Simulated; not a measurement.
# Angle-resolved view of trilayer Nb2CS2, part 2 of 3

Aim: the bands that angle-resolved photoemission would see on trilayer Nb2CS2, and the vacuum level.

DFT, PBEsol, plane-wave PAW, default files, scalar-relativistic.

So far, work function, upper face (eV): step 3 (relaxation) 5.87.

## (4) Layer-resolved bands, DOS and potential

This is the main run. States are solved along the surface zone's path and weighed by where they lie along the normal, since photoemission sees the top layers.

input.yaml

```yaml
crystal:
  lattice:
    - [3.269, 0.0, 0.0]
    - [-1.6345, 2.831037045, 0.0]
    - [0.0, 0.0, 37.786302]
  atoms:
    - { symbol: S, position: [0.6666666667, 0.3333333333, 0.7904193144] }
    - { symbol: Nb, position: [0.3333333333, 0.6666666667, 0.7475167629] }
    - { symbol: C, position: [0.0, 0.0, 0.7166465156] }
    - { symbol: Nb, position: [0.6666666667, 0.3333333333, 0.6856865936] }
    - { symbol: S, position: [0.3333333333, 0.6666666667, 0.6430136264] }
    - { symbol: S, position: [0.6666666667, 0.3333333333, 0.5735055268] }
    - { symbol: Nb, position: [0.3333333333, 0.6666666667, 0.5309809983] }
    - { symbol: C, position: [0.0, 0.0, 0.5] }
    - { symbol: Nb, position: [0.6666666667, 0.3333333333, 0.4690190017] }
    - { symbol: S, position: [0.3333333333, 0.6666666667, 0.4264944732] }
    - { symbol: S, position: [0.6666666667, 0.3333333333, 0.3569863736] }
    - { symbol: Nb, position: [0.3333333333, 0.6666666667, 0.3143134064] }
    - { symbol: C, position: [0.0, 0.0, 0.2833534844] }
    - { symbol: Nb, position: [0.6666666667, 0.3333333333, 0.2524832371] }
    - { symbol: S, position: [0.3333333333, 0.6666666667, 0.2095806856] }
kpoints:
  mp_grid: { grid: [12, 12, 1] }
scf:
  occupations: { method: fermi_dirac, width: 0.02 }
  n_extra_bands: 13
hamiltonian:
  xc: pbesol
  pseudopotentials: { kind: paw }
output:
  forces: true
  write_potential: true
  volumetric_format: []
  dos:
    projected: true
    de: 0.05
    e_range: [-30, 12]
    method: { smearing: { sigma: 0.12, scheme: gaussian } }
  eigenstates:
    kpoints:
      - [0.33333333, 0.33333333, 0.0]
      - [0.3125, 0.3125, 0.0]
      - [0.29166667, 0.29166667, 0.0]
      - [0.27083333, 0.27083333, 0.0]
      - [0.25, 0.25, 0.0]
      - [0.22916667, 0.22916667, 0.0]
      # [... 30 more points ...]
      - [0.375, 0.25, 0.0]
      - [0.35416667, 0.29166667, 0.0]
    e_range: [-8.0, 6.0]
    unfold:
      supercell_matrix: [[1, 0, 0], [0, 1, 0], [0, 0, 1]]
      layers:
        axis: 3
        edges: [0.103722, 0.267918, 0.441661, 0.558339, 0.732081, 0.896277]
```

On the command line:

```console
> dft run input.yaml --threads 4 --pin off --max-ram 14336MiB --backend cpu --events-out ev --progress --plain --runs-dir out
```

Numbers of over 12 decimals in the logs are rounded to 6 here.

The program printed:

```text
[...]
Crystal: 15 atoms, lattice volume = 349.699 Å³
Basis set: ecut = 420 eV, 6955 PW (Γ), exchange–correlation on 48×48×512 points (8 copies of the dense FFT grid, shifted against one another)
Bands: 76, of which v1, the nominal top of the filled ones, is band 63 counted from 1 (62 counted from 0)
Symmetry: 12 space group operations
[...]
k-points: 19 of 144
[...]
SCF iter   1: F=—  HF=-33036.674312 eV  |F-HF|=—  |Δ(HF+E_count)|=         —  Δρ=5.17e-3  dr2=4.33e-1  ethr=1.77e-3  ⟨swp⟩=8.9  Hψ=7200  notcnv=0  defer=7
[...]
SCF iter   8: F=-33036.651642 eV  HF=-33036.651642 eV  |F-HF|=9.57e-9  |Δ(HF+E_count)|=   1.89e-8  Δρ=2.26e-6  dr2=2.60e-8  ethr=7.94e-11  ⟨swp⟩=18.8  Hψ=12743  notcnv=0
SCF 1 converged in 8 iterations: F = -33036.651642 eV  dr2 = 2.60e-8
[...]
SCF converged after 8 iterations
Free energy (F): -33036.651642 eV
[...]
Internal energy: -33036.643718 eV  (E = F + TS)
E sigma→0 (E₀):  -33036.647680 eV
Entropy (-TS):   -0.007924 eV (-0.528 meV/atom)
Fermi energy:    6.538175 eV
[...]
--- Forces (eV/Å), atoms counted from 1 ---
  atom   1  S      0.00000000    -0.00000000     0.01626494
  atom   2  Nb     0.00000000     0.00000000     0.27429606
  atom   3  C      0.00000000    -0.00000000     0.03623602
  atom   4  Nb     0.00000000    -0.00000000    -0.09162808
  atom   5  S     -0.00000000     0.00000000     0.00957486
  atom   6  S      0.00000000    -0.00000000     0.05045237
  atom   7  Nb     0.00000000     0.00000000    -0.00783674
  atom   8  C      0.00000000     0.00000000     0.00000000
  atom   9  Nb     0.00000000    -0.00000000     0.00783674
  atom  10  S     -0.00000000     0.00000000    -0.05045237
  atom  11  S      0.00000000    -0.00000000    -0.00957486
  atom  12  Nb     0.00000000     0.00000000     0.09162808
  atom  13  C     -0.00000000     0.00000000    -0.03623602
  atom  14  Nb     0.00000000    -0.00000000    -0.27429606
  atom  15  S     -0.00000000     0.00000000    -0.01626494
  max |Σ_I F_I| component: 6.94e-17 eV/Å
--- Band table (eV; the first three rows and the last of 19) ---
  k-point 0: bands = [... 59 lower, 5.7171, 6.3616, 6.4016, 6.4016, 6.4928, 6.4928, 6.5688, 6.5688, ... 9 higher]
  k-point 1: bands = [... 59 lower, 5.7165, 6.0666, 6.0949, 6.1715, 6.6653, 6.7428, 6.8309, 6.9014, ... 9 higher]
  k-point 2: bands = [... 59 lower, 5.3764, 5.4849, 5.5889, 5.7376, 6.8879, 6.9452, 7.0331, 7.2297, ... 9 higher]
  k-point 18: bands = [... 59 lower, 3.8080, 7.0830, 7.2665, 7.3551, 7.3551, 7.3584, 7.3584, 7.4079, ... 9 higher]
```

It took 21 s on 4 threads of Arm Neoverse V2, shared host; peak memory 1.3 GiB; 83 s of CPU time.

Numbers from this step:

- free energy: -33036.6516 eV
- energy at zero smearing: -33036.6477 eV
- smearing term TS: 0.007924 eV
- Fermi energy: 6.538 eV
- zero of energy: Fermi level
- share of occupied states in no projected shell: 0.0082 of the occupied states in the window
- DOS at the Fermi level: 5.099 states/eV/cell
- work function, upper face: 5.641 eV
- work function, lower face: 5.641 eV

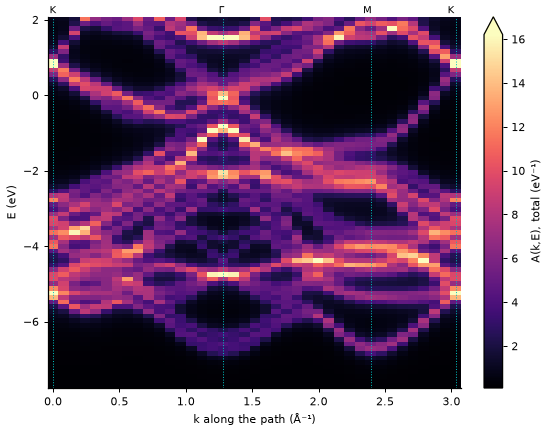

A(k,E), total over k along the path and E. Zero: Fermi level.

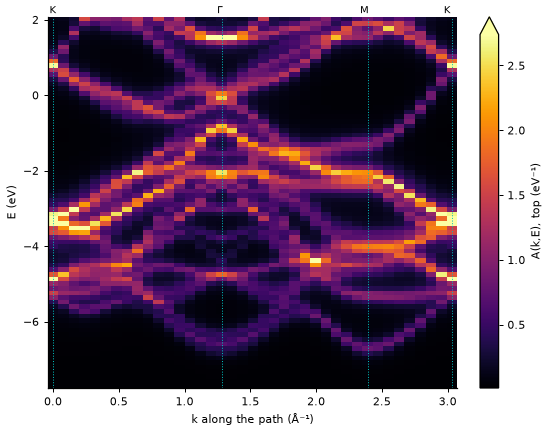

A(k,E), top over k along the path and E. Zero: Fermi level.

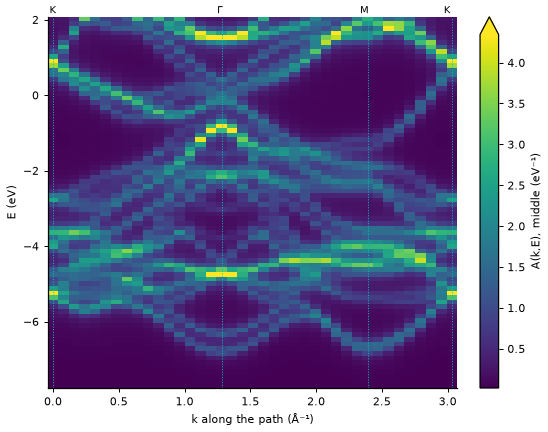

A(k,E), middle over k along the path and E. Zero: Fermi level.

Peaks of A(k,E) at the labelled points: for each region the eleven nearest the zero at most, each over 6 % of that point's highest, and the highest may be left out; weight and spread sum the levels within three half widths or 0.3 eV, so near peaks share levels. Peaks of the spectral function, the first 40 of 81 rows:

```csv
point,weight on,E (eV),A (1/eV),weight near the peak,rms spread of levels (eV)
K,total,-5.28,20.82,8,0.065
K,total,-4.84,10.35,5,0.157
K,total,-4.74,9.647,4,0.076
K,total,-3.96,13.9,5,0.119
K,total,-3.64,11.41,5,0.136
K,total,-3.36,10.38,6,0.169
K,total,-3.24,9.975,4,0.074
K,total,-2.74,13.11,4,0.016
K,total,0.84,21.04,9,0.111
K,top,-5.28,1.549,0.483,0.039
K,top,-4.84,3.026,0.958,0.04
K,top,-3.64,1.582,1.123,0.133
K,top,-3.34,3.626,1.764,0.089
K,top,-3.24,3.908,1.715,0.074
K,top,0.82,2.849,1.154,0.097
K,middle,-5.28,5.259,1.852,0.052
K,middle,-4.7,1.694,0.494,0.047
K,middle,-3.96,3.124,1.169,0.123
K,middle,-3.62,2.925,0.9,0.034
K,middle,-2.74,2.816,0.884,0.016
K,middle,0.56,1.71,0.438,0.107
K,middle,0.88,6.191,2.125,0.043
Γ,total,-4.74,18.61,6,0.02
Γ,total,-4.36,4.526,1,0
Γ,total,-3.76,3.657,1,0
Γ,total,-3,3.746,1,0
Γ,total,-2.1,18.68,7,0.103
Γ,total,-1.56,4.489,1,0
Γ,total,-0.86,21.9,7,0.022
Γ,total,-0.04,16.34,8,0.103
Γ,total,0.38,5.188,2,0.117
Γ,total,1.52,19.12,6,0.01
Γ,top,-4.76,1.823,0.561,0.002
Γ,top,-4.36,0.411,0.087,0
Γ,top,-3.76,0.607,0.172,0
Γ,top,-3,0.804,0.225,0
Γ,top,-2.36,1.063,1.167,0.115
Γ,top,-2.1,3.041,1.167,0.115
Γ,top,-1.56,0.704,0.16,0
Γ,top,-0.86,2.838,0.876,0.013
```

The DOS has structure finer than the step of the table below, so its rows give means over 1 eV, whole bins alone (the curve runs from -15.9 to 1.77 eV). Peaks (eV: height): total -12.3: 13.8, -4.4: 20.9, -2.5: 14.5, 1.7: 14.2; S 3p -5.2: 6.42, -4.4: 5.31, -2.2: 8.47, 0.1: 1.90; Nb 4d -4.4: 8.56, -2.5: 4.61, 1.0: 3.84, 1.7: 11.5; C 2p -4.4: 6.18; S 3s -12.3: 10.7.

* holds the states left over by the projection beside any projected weight of its own. Table of DOS by E, zero at the Fermi level; means over each step; 7 of 8 lines; values in states/eV/cell:

```csv
E (eV),total,S 3p,Nb 4d,C 2p,S 3s,C 2s,Nb 5s
-15,0,0,0,0,0,0,3.4e-6
-14,0.899,0.0136,0.0172,0.00298,0.549,0.0157,0.293
-13,6.07,0.146,0.600,0.0246,4.33,0.0663,0.835
-12,5.03,0.0777,0.818,0.00805,3.89,0.0425,0.145
-11,5.99,0.0325,1.37,0.0109,0.550,3.27,0.537
-10,0.00561,3.2e-5,1.0e-3,0,0.00100,0.00322,1.3e-4
-9,0,0,0,0,0,0,0
-8,0,0,0,0,0,0,0
-7,0.569,0.144,0.216,0.128,0.00981,0.00155,0.0643
-6,5.12,1.23,1.85,1.34,0.154,0.0180,0.454
-5,11.5,4.27,3.95,2.48,0.171,0.0348,0.425
-4,14.2,4.39,5.55,3.57,0.183,0.0570,0.0874
-3,10.3,5.71,3.44,0.588,0.262,0.0648,0.0764
-2,11.0,6.60,3.12,0.598,0.275,0.101,0.100
-1,5.48,2.49,2.23,0.542,0.0448,0.0170,0.0271
0,4.25,1.43,2.34,0.347,0.0175,0.0114,0.0158
1,4.48,0.843,3.21,0.266,0.0251,0.0148,0.0270
```

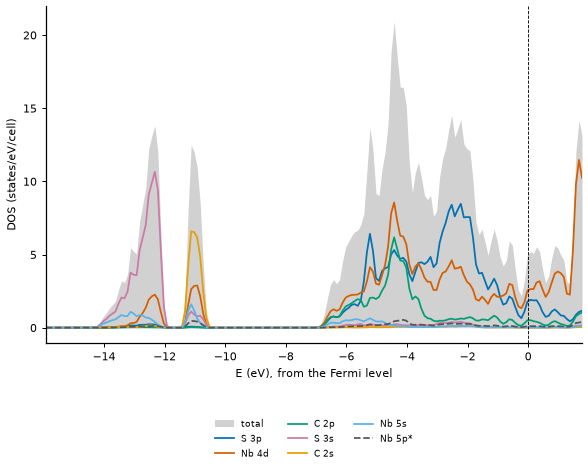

DOS against E.

This run's widths, added to any smearing of the DOS itself: Gaussian 0.6 eV, Lorentzian 0.2 eV plus 0.03 an eV of depth. The intensity by binding energy, zero at the Fermi level; values in % of the maximum within 13 eV:

```csv
binding energy (eV),21.2 eV,60 eV,1486.7 eV,5414.7 eV,9251.7 eV
0,15.5,12.7,15.9,5.56,3.41
2,57.2,72.1,69.4,27.1,18.5
4,89.3,89.4,80.5,29.5,19.1
6,33.6,32.9,32.2,15.0,12.0
8,1.87,2.55,2.84,1.75,1.55
10,2.63,7.22,8.02,5.91,5.53
12,-,35.5,66.9,64.9,64.4
14,-,7.99,18.1,19.5,20.2
```

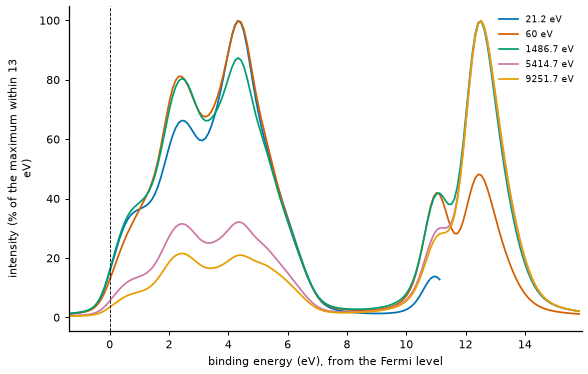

Intensity against binding energy.

Maxima picked by a test of local sharpness, so broad peaks and shoulders can be missing; peaks within 0.45 eV of a curve's cut are left out. Valence peaks, by row:

```csv
photon energy (eV),binding energy (eV),height (% of the maximum within 13 eV),main shell,its share (%)
21.2,4.35,100,Nb 4d,64.92
21.2,2.45,66.33,Nb 4d,65.7
60,12.45,48.27,S 3s,81.75
60,11.05,42.06,C 2s,69.92
60,4.35,100,C 2p,38.7
60,2.35,81.26,S 3p,66.52
1487,12.5,100,S 3s,85.3
1487,11.1,41.95,S 3s,34.43
1487,4.35,87.39,Nb 4d,71.4
1487,2.45,80.43,Nb 4d,52.36
5415,12.5,100,S 3s,92.14
5415,4.35,32.15,Nb 4d,61.72
5415,2.45,31.51,Nb 4d,42.55
9252,12.5,100,S 3s,92.79
9252,4.4,20.97,Nb 4d,51.38
9252,2.45,21.54,Nb 4d,33.99
```

The planar mean, electrostatic potential oscillates, so the rows of the table below give means over windows of 2.5 Å about each position, cut where the curve ends. Its maxima inside the range that stand out by 2 % of the span (Å: eV): 8.6: -5.60, 10.9: -9.65, 12.8: -5.75, 14.8: 4.18, 16.8: -5.79, 19.2: -9.50, 21.0: -5.79, 23.0: 4.18, 24.9: -5.75, 26.9: -9.65, 29.2: -5.60. Its minima: 8.1: -7.37, 9.6: -18.7, 11.8: -18.6, 13.3: -7.44, 16.2: -7.41, 17.7: -18.7, 20.1: -18.7, 21.6: -7.41, 24.5: -7.44, 26.0: -18.6, 28.2: -18.7, 29.7: -7.37.

From the Fermi level. Planar mean, electrostatic potential against z; means over each step:

```csv
z (Å),"planar mean, electrostatic potential (eV)"
0.0,5.64
2.5,5.64
5.0,5.61
7.5,-1.94
10.0,-12.4
12.5,-11.0
15.0,-0.826
17.5,-11.5
20.0,-11.8
22.5,-1.14
25.0,-10.0
27.5,-12.9
30.0,-3.54
32.5,5.56
35.0,5.64
37.5,5.64
```

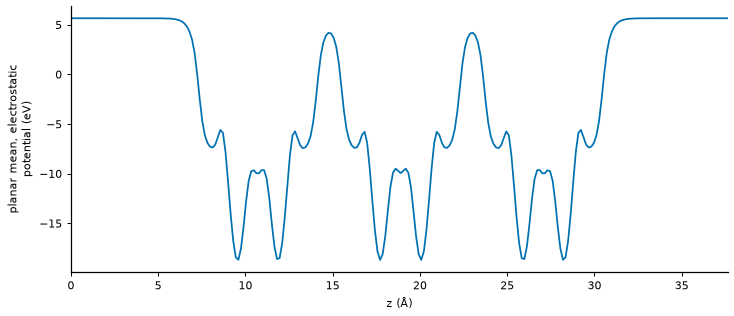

Planar mean, electrostatic potential, plotted against z.

The intensity has structure finer than the step of the table below, so its rows give means over 2 eV, whole bins alone (the curve runs from -15.9 to 1.38 eV). Peaks (eV: height): S K-beta -2.4: 99.9; S K-beta, E along x -2.4: 92.6; S K-beta, E along y -2.4: 92.6; S K-beta, E along z -2.3: 115; S L2,3 -12.4: 100.0.

Shapes are the site's partial DOS without matrix elements, which overweights lines from ligand s bands. Table of intensity by emission energy less the core level's binding energy, zero at the Fermi level; means over each step; 7 of 10 lines; values in % of the unpolarised maximum:

```csv
emission energy less the core level's binding energy (eV),S K-beta,"S K-beta, E along x","S K-beta, E along y","S K-beta, E along z","S L2,3",Nb L-beta2,C K
-14,1.03,1.02,1.02,1.05,18.4,7.87,0.234
-12,1.80,1.55,1.55,2.29,49.8,18.5,0.413
-10,1.41,1.38,1.38,1.48,3.87,13.9,0.332
-8,3.49,3.50,3.50,3.49,0.617,15.3,1.06
-6,28.9,29.7,29.7,27.2,2.21,52.9,26.4
-4,67.1,67.4,67.4,66.4,3.09,94.1,57.1
-2,79.5,74.5,74.5,89.4,3.76,71.7,13.7
0,18.0,17.1,17.1,19.4,0.364,33.2,4.66
```

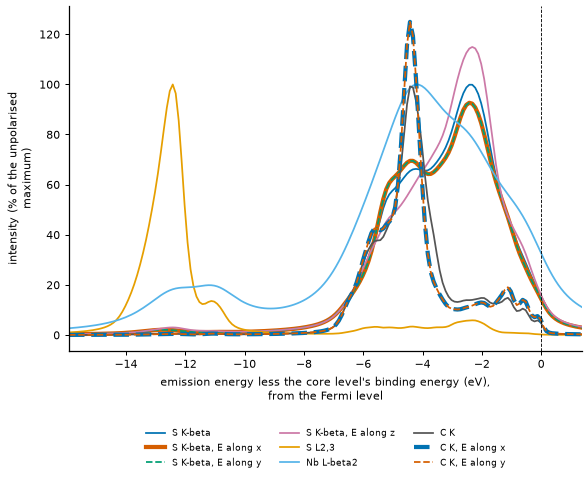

Intensity, plotted against emission energy less the core level's binding energy.

Recipe: projected DOS times atomic cross section and asymmetry factor (unpolarised light, 54.7° from the beam), occupied states only, Fermi edge at 20 K, a Lorentzian width of 0.2 eV growing by 0.03 eV per eV of binding energy, and a resolution of 0.6 eV. Each atom is damped by exp[−depth/(λ cos θ)], θ = 30° from the normal, λ from the universal curve. Curves are cut 10 eV under the photon energy, above any shell that the free atom's threshold puts out of reach, or at the lower edge of the window: 11.2 eV at 21.2 eV, 15.9 eV at 60 eV, 15.9 eV at 1486.7 eV, 15.9 eV at 5414.7 eV and 15.9 eV at 9251.7 eV. A star in tables and legends marks shells that hold the states left over by the projection (0.8 % of the filled ones), a stand-in for orbitals that the files don't project on. Matrix elements of the solid and inelastic losses aren't modelled, nor non-dipole terms, which matter above 3 keV.

How the area divides among the shells (%):

```csv
shell,21.2 eV,60 eV,1486.7 eV,5414.7 eV,9251.7 eV
S 3s,0.0,15.6,29.9,54.8,63.9
S 3p,16.9,36.2,19.2,11.0,7.8
Nb 5s,0.0,0.4,1.8,6.0,9.4
Nb 4d,66.9,20.7,45.2,24.4,15.4
C 2s,1.0,8.4,3.3,3.0,2.8
C 2p,15.1,18.7,0.3,0.1,0.0
```

Cross sections used, in Mb an electron:

```csv
shell,21.2 eV,60 eV,1486.7 eV,5414.7 eV,9251.7 eV
S 3s,-,0.19,9.8e-4,4.3e-5,1.0e-5
S 3p,1.1,0.18,2.5e-4,3.5e-6,5.0e-7
Nb 5s,0.024,0.022,2.0e-4,1.6e-5,5.1e-6
Nb 4d,5.1,0.14,6.5e-4,8.3e-6,1.1e-6
C 2s,0.58,0.38,3.1e-4,6.8e-6,1.3e-6
C 2p,2.7,0.33,9.8e-6,5.9e-8,6.5e-9
```

Regions along c: top from 27.7 to 33.9 Å, middle from 16.7 to 21.1 Å.

States with weight above 0.08 nearest the zero at K of the zone, within the window kept, -6.8 to 2.0 eV (levels that the program groups as degenerate share a row):

```csv
E (eV),"weight, total","weight, top","weight, middle"
-3.37,2.00,0.76,0.00
-3.22,2.00,0.95,0.00
-2.76,2.00,0.02,0.42
-2.73,2.00,0.02,0.46
0.55,1.00,0.09,0.35
0.73,1.00,0.20,0.01
0.82,2.00,0.40,0.06
0.82,2.00,0.32,0.02
0.87,2.00,0.02,1.67
0.97,1.00,0.13,0.37
```

States with weight above 0.08 nearest the zero at Γ of the zone, within the window kept, -6.8 to 2.0 eV (levels that the program groups as degenerate share a row):

```csv
E (eV),"weight, total","weight, top","weight, middle"
-0.87,2.00,0.34,0.12
-0.87,2.00,0.37,0.00
-0.84,1.00,0.14,0.19
-0.82,2.00,0.03,1.68
-0.18,1.00,0.15,0.25
-0.14,2.00,0.21,0.33
-0.04,2.00,0.43,0.01
0.03,2.00,0.23,0.29
0.15,1.00,0.12,0.07
0.39,1.00,0.03,0.44
```

The largest force component on a free atom is 0.274 eV/Å. The relaxation held a dispersion term that this run leaves out, so the two needn't agree; the term doesn't enter the levels. The work function differs by 0.23 eV from that of the relaxation's coarser mesh, a measure of the mesh error. At the Fermi level the DOS is 5.10 states/eV a cell, and on the broadened curves Nb 4d holds 51 % of the total there.

[end of part 2 of 3]

[Logs are printed without paths, hosts, clocks, repeated set-up lines and the standing remarks that a program may print on its own settings, such as how far it seeks lower states.]

[Hosts, paths, dates, database ids (printed as entryN), source tags and the programs' standing remarks are cut or masked in the printed files.]

[Maps of the electrostatic potential energy from the program leave out the sawtooth potential of an applied field or a dipole correction, so their vacuum need not be flat; work functions include it.]
